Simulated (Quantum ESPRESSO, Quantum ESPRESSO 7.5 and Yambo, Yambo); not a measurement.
## Cu2O (Cuprite): one start, several treatments of the self-energy

Aim: compare treatments of exchange, screening and correlation for the gap of Cu2O (Cuprite).

Program: Quantum ESPRESSO 7.5 and Yambo 5.3.0. Level of theory: LDA and many-body steps on it, plane waves. Results are calculated unless marked as measured.

The database entry behind the starting cell differs from later determinations by our own check (0.1 to 0.3 % short, probably kX units), so it need not match the best structure at ambient conditions.

In doubt: a PseudoDojo file used here is known to give poor structures and forces, which bears on pressures, cells, forces and phonons.

## 1. The structure

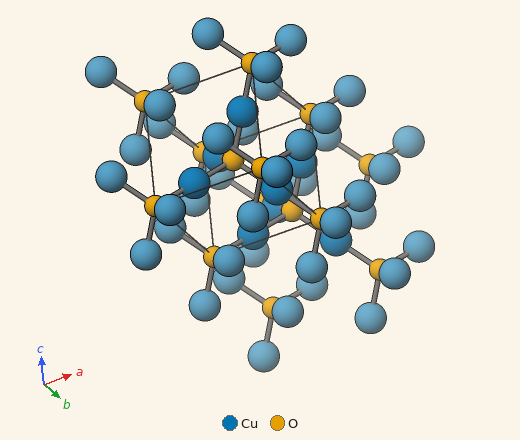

Start, viewed from a free direction; copper blue, oxygen orange. 1×2×1 cells are drawn. Some periodic images of atoms are drawn too.

The cell and positions come from the Crystallography Open Database and are kept as given unless a step says otherwise.

## 2. Empty states on the mesh, 4×4×4 mesh, 366 bands

This step: Quantum ESPRESSO 7.5; DFT, LDA, plane waves, norm-conserving pseudopotentials.

The sums over transitions need many empty states on a uniform mesh; this step solves for them.

Input file pw.in:

```
&control
  calculation = 'nscf'
  prefix = 'x'
  outdir = 'o'
  pseudo_dir = 'pseudo'
/
&system
  ibrav = 0
  nat = 6
  ntyp = 2
  ecutwfc = 76.0
  nbnd = 366
  force_symmorphic = .true.
/
&electrons
  conv_thr = 1e-9
  electron_maxstep = 80
  diago_full_acc = .true.
  diago_thr_init = 5e-6
/
ATOMIC_SPECIES
  Cu 63.546 Cu.upf
  O 15.999 O.upf
CELL_PARAMETERS angstrom
  4.2600000000 0.0000000000 0.0000000000
  0.0000000000 4.2600000000 0.0000000000
  0.0000000000 0.0000000000 4.2600000000
ATOMIC_POSITIONS crystal
  Cu 0.2500000000 0.2500000000 0.2500000000
  Cu 0.2500000000 0.7500000000 0.7500000000
  Cu 0.7500000000 0.7500000000 0.2500000000
  Cu 0.7500000000 0.2500000000 0.7500000000
  O 0.0000000000 0.0000000000 0.0000000000
  O 0.5000000000 0.5000000000 0.5000000000
K_POINTS automatic
  4 4 4 0 0 0
```

Run with:

```sh
$ OMP_NUM_THREADS=1 mpirun -n 8 pw.x -nk 4 -in pw.in > pw.out
```

Log:

```text
Program PWSCF v.7.5 starts

     This program is part of the open-source Quantum ESPRESSO suite
     for quantum simulation of materials; please cite
         "P. Giannozzi et al., J. Phys.:Condens. Matter 21 395502 (2009);
         "P. Giannozzi et al., J. Phys.:Condens. Matter 29 465901 (2017);
         "P. Giannozzi et al., J. Chem. Phys. 152 154105 (2020);
     in publications or presentations arising from this work. More details at

     Atomic positions and unit cell read from directory:
     o/x.save/

     Message from routine setup:
[...]
38.2957  38.2957  38.3545  38.3545  38.6197  38.6197  41.9026  41.9026
     [... 34 further rows ...]
   147.5674 147.5674 147.7335 147.7335 148.0315 148.0315 148.9934 148.9934
   149.3288 149.3288 149.9315 149.9315 150.3369 150.3369

          k = 0.0000 0.2500 0.2500 (  5866 PWs)   bands (ev):

     [... further k-points ...]

     highest occupied, lowest unoccupied level (ev):    10.9200   11.4279

     XML data file, pseudopotentials, collected wavefunctions

=------------------------------------------------------------------------------=
   JOB DONE.
=------------------------------------------------------------------------------=
```

It took 54 s on 8 MPI ranks of Arm Neoverse V1, shared host; peak memory 1.2 GiB.

This step gave:

```
gap                                                           : 0.5079 eV
k of the valence top                                          : 0, 0, 0
k of the conduction bottom                                    : 0, 0, 0
least direct gap                                              : 0.5079 eV
k points computed                                             : 10
lowest point of the top converged band, above the valence top : 139.4170 eV
```

On this mesh the gap is 0.508 eV.

The density comes from a self-consistent run that is not shown.

## 3. Conversion and set-up

This step: Yambo 5.3.0; conversion and set-up on LDA, plane waves, norm-conserving pseudopotentials.

The states are converted to the many-body program's format and the q mesh is built.

Run with:

```sh
$ (cd o/x.save; p2y > p2y.log; mv SAVE ../..); yambo > setup.log
```

Log:

```text
 Yambo, version 5.3.0

 [02] CORE Variables Setup
 =========================

  [02.01] Unit cells
  ==================

  Cell kind             :  CUB
  Atoms in the cell     :  Cu  O
  number of Cu atoms    :   4
  number of O  atoms    :  2

  List of atomic masses
  Mass of Cu    :  63.54600
  Mass of O     :  15.99900

  List of atomic coordinates    : [cc]
  Cu1       :  2.012558  2.012558  2.012558  order 1
  Cu2       :  2.012558  6.037675  6.037675  order 2
  Cu3       :  6.037675  6.037675  2.012558  order 3
  Cu4       :  6.037675  2.012558  6.037675  order 4
[...]
IBZ Q-points                                      :  10
 BZ  Q-points                                      :   64

 K/Q-points units:
 rlu = crystal or reduced units; cc = cartesian coordinates; iku = interal k-units

 Q [ 1]         [rlu]:  0.000000  0.000000  0.000000
 Q [ 2]         [rlu]:  0.000000  0.000000  0.250000
 Q [ 3]         [rlu]:  0.000000  0.000000 -0.500000
[...]
Q [ 8]         [rlu]:  0.250000  0.250000 -0.500000
 Q [ 9]         [rlu]:  0.250000 -0.500000 -0.500000
 Q [10]         [rlu]: -0.500000 -0.500000 -0.500000

  [03.01] X indexes
  =================

   [03.01.01] Sigma indexes
   ========================

 [06] Game Over & Game summary
```

## 4. G0W0, Godby-Needs plasmon pole

Now the one-shot GW correction: screening in the RPA, then the self-energy of the levels asked for.

This step: G0W0 on LDA, plane waves, norm-conserving pseudopotentials.

Input file gw2.in:

```
HF_and_locXC
gw0
dyson
ppa
em1d
rim_cut
RandQpts= 1000000
RandGvec= 1 RL
EXXRLvcs= 76 Ry
VXCRLvcs= 304 Ry
Chimod= "HARTREE"
% BndsRnXp
 1 | 175 |
%
NGsBlkXp= 10 Ry
% LongDrXp
 1 | 1 | 1 |
%
% GbndRnge
 1 | 175 |
%
DysSolver= "n"
ExtendOut
PPAPntXp= 27.21138 eV
% QPkrange
 1 | 1 | 43 | 46 |
%
```

Run with:

```sh
$ OMP_NUM_THREADS=1 mpirun -n 8 yambo -F gw2.in -J gw2 -C gw2 > gw2.log
```

Log:

```text
 Yambo, version 5.3.0

 [02] CORE Variables Setup
 =========================

  [... cell, symmetries and grids as in the set-up ...]

  [02.05] Energies & Occupations
  ==============================

  [X] === General ===
  [X] Electronic Temperature                        :  0.000000  0.000000 [eV K]
  [X] Bosonic    Temperature                        :  0.000000  0.000000 [eV K]
  [X] Finite Temperature mode                       : no
  [X] El. density                                   :  0.11383E+25 [cm-3]
  [X] Fermi Level                                   :  10.91996 [eV]

  [X] === Gaps and Widths ===
  [X] Conduction Band Min                           :  0.507931 [eV]
  [X] Valence Band Max                              :  0.000000 [eV]
  [X] Filled Bands                                  :   44
  [X] Empty Bands                                   :    45   366
  [X] Direct Gap                                    :  0.507931 [eV]
  [X] Direct Gap localized at k                     :  1
  [X] Indirect Gap                                  :  0.507931 [eV]
  [X] Indirect Gap between kpts                     :  1  1
  [X] Last valence band width                       :  0.668997 [eV]
  [X] 1st conduction band width                     :  1.887473 [eV]

 [03] Transferred momenta grid and indexing
 ==========================================

 IBZ Q-points                                      :  10
 BZ  Q-points                                      :   64

 K/Q-points units:
 rlu = crystal or reduced units; cc = cartesian coordinates; iku = interal k-units

 Q [ 1]         [rlu]:  0.000000  0.000000  0.000000
 Q [ 2]         [rlu]:  0.000000  0.000000  0.250000
 Q [ 3]         [rlu]:  0.000000  0.000000 -0.500000
 Q [ 4]         [rlu]:  0.000000  0.250000  0.250000
 Q [ 5]         [rlu]:  0.000000  0.250000 -0.500000
 Q [ 6]         [rlu]:  0.000000 -0.500000 -0.500000
 Q [ 7]         [rlu]:  0.250000  0.250000  0.250000
 Q [ 8]         [rlu]:  0.250000  0.250000 -0.500000
 Q [ 9]         [rlu]:  0.250000 -0.500000 -0.500000
 Q [10]         [rlu]: -0.500000 -0.500000 -0.500000

 [04] Coloumb potential Random Integration (RIM)
 ===============================================

  [04.01] RIM initialization
  ==========================

  * Diagonal components only detected *

  8 x (sBL volume)        :  0.059433 [a.u.]
  sBZ random points       :  1000000
  Points outside the sBZ  :   7992674
  RL volume               :  0.475460 [a.u.]
  Integrated volume       :  0.475896 [a.u.]

  [04.02] RIM integrals
  =====================

  Gamma point sphere radius             :  0.070788 [a.u.]
  Points outside the sphere             :   799758
  [Int_sBZ(q=0) 1/q^2]*(Vol_sBZ)^(-1/3) =:  7.677921
                                 should be <:  7.795600

  Summary of Coulomb integrals for non-metallic bands |Q|[au] RIM/Bare

  Q [1] 0.100000E-4 0.984904 * Q [2] 0.195124 1.050352
  Q [4] 0.275947 1.049366 * Q [7] 0.337965 1.034451
  Q [3] 0.390249 1.019613 * Q [5] 0.436311 1.017741
  Q [8] 0.477955 1.015471 * Q [6] 0.551895 1.012059
  Q [9] 0.585373 1.010860 * Q [10] 0.675930 1.008585

 [WARNING] [Xp] User bands 1-175 break level degeneracy

 [05] Dipoles
 ============

  [05.01] Setup: observables and procedures
  =========================================

  [WARNING] [x,Vnl] slows the Dipoles computation. To neglect it rename the ns.kb_pp file

 [06] Dynamic Dielectric Matrix (PPA)
 ====================================

 [SLK-Inversion]  Pools        :  2
 [SLK-Inversion]  BLACS grid   :  2  2

 [WR./gw2//ndb.pp]---------------------------------------------------------------
  Brillouin Zone Q/K grids (IBZ/BZ)                :   10   64   10   64
  RL vectors                                       :   7153 [WF]
  Coulomb cutoff potential                         : none
  Electronic Temperature                           :  0.000000 [K]
  Bosonic    Temperature                           :  0.000000 [K]
  PPA    diel. fun.  energies                      : Slater exchange(X)+Perdew & Wang(C)
  wavefunctions                                    : Slater exchange(X)+Perdew & Wang(C)
  Global Gauge                                     : length
  X matrix size                                    :  305
  X band range                                     :    1  175
  X e/h energy range                               : -1.000000 -1.000000 [eV]
  X Time ordering                                  : R
  X Hxc Kernel                                     : HARTREE
  X Drude frequency                                :  0.000000  0.000000
  X poles                                          :  100.0000 [o/o]
  RL vectors in the sum                            :   7153
  [r,Vnl] included                                 : yes
  Field direction                                  :  0.577350E-5  0.577350E-5  0.577350E-5
  BZ energy Double Grid                            : no
  BZ energy DbGd points                            : 0
  BZ Q point size factor                           : -1.000000
  X Optical Averaged directions                    : none

 [07] Local Exchange-Correlation + Non-Local Fock
 ================================================

 [VXC] Plane waves :   46753
 [EXS] Plane waves :   5887

 QP @ state[ 1 ] K range:  1  1
 QP @ state[ 1 ] b range:   43   46

 [xc] Functional : Slater exchange(X)+Perdew & Wang(C)
 [xc] LIBXC used to calculate xc functional
  PP Number of Atomic Species                      :  2
  NLCC RL compoments                               :   46753
  PP Number of Atomic Species                      :  2
  NLCC RL compoments                               :   46753

 [xc] E_xc :  -76.19107 [Ha]
      E_xc :  -152.3821 [Ry]

  Local XC kind (lXC) : Slater exchange(X)+Perdew & Wang(C)
  Non-Local XC kind (nlXC) : Hartree-Fock

  Corrections @ K [1] :  [eV]
 <43|nlXC|43> = -35.18527 -0.28159E-17 <43|lXC|43> = -29.28834  0.10031E-15
 <44|nlXC|44> = -35.18525  0.47656E-18 <44|lXC|44> = -29.28834 -0.18882E-15
 <45|nlXC|45> = -25.55016  0.49108E-18 <45|lXC|45> = -27.93615  0.75527E-15
 <46|nlXC|46> = -6.565774  0.22951E-17 <46|lXC|46> = -10.40199  0.000000

 [08] Dyson equation: Newton solver
 ==================================

  [08.01] G0W0 (W PPA)
  ====================

  [  GW  ] Bands range     :    1  175
  [GW/PPA] G damping       :  0.100000 [eV]

  QP @ state[ 1 ] K range:  1  1
  QP @ state[ 1 ] b range:   43   46

   Sc/G bands                                       :    1  175
   Sc/G damping                                     :  0.100000 ev
   Sc bands terminator                              : no
   Sx RL components                                 :   5887

   QP @ state[ 1 ] K range                          :  1  1
   QP @ state[ 1 ] b range                          :   43   46
   GF energies kind                                 : Slater exchange(X)+Perdew & Wang(C)
   GF WF`s kind                                     : Slater exchange(X)+Perdew & Wang(C)
   Xs energies kind                                 : Slater exchange(X)+Perdew & Wang(C)
   Xs WF`s kind                                     : Slater exchange(X)+Perdew & Wang(C)

 [11] Game Over & Game summary
```

Numbers from this step:

| Property | Result |
| --- | --- |
| G0W0 gap on the points computed | 1.359 eV |
| starting gap on the mesh | 0.5079 eV |
| k of the valence top | 0, 0, 0 |
| k of the conduction bottom | 0, 0, 0 |
| least direct G0W0 gap on the computed points | 1.359 eV |
| Z at the valence top | 0.7342 |
| Z at the conduction bottom | 0.7426 |

The gap on the mesh goes from 0.51 eV to 1.36 eV, a correction of +0.85 eV.

(Continued in part 2 of 2.)

[Paths, hosts, dates, memory and timing lines, banners, echoed tables and standing remarks are left out of the program output.]

[Logs are printed without paths, hosts, clocks, repeated set-up lines and the standing remarks that a program may print on its own settings, such as how far it seeks lower states.]

[Runs of the session that timed out or met a known fault of the program may be left out.]

[Hosts, paths, dates, database ids (printed as entryN), source tags and the programs' standing remarks are cut or masked in the printed files.]
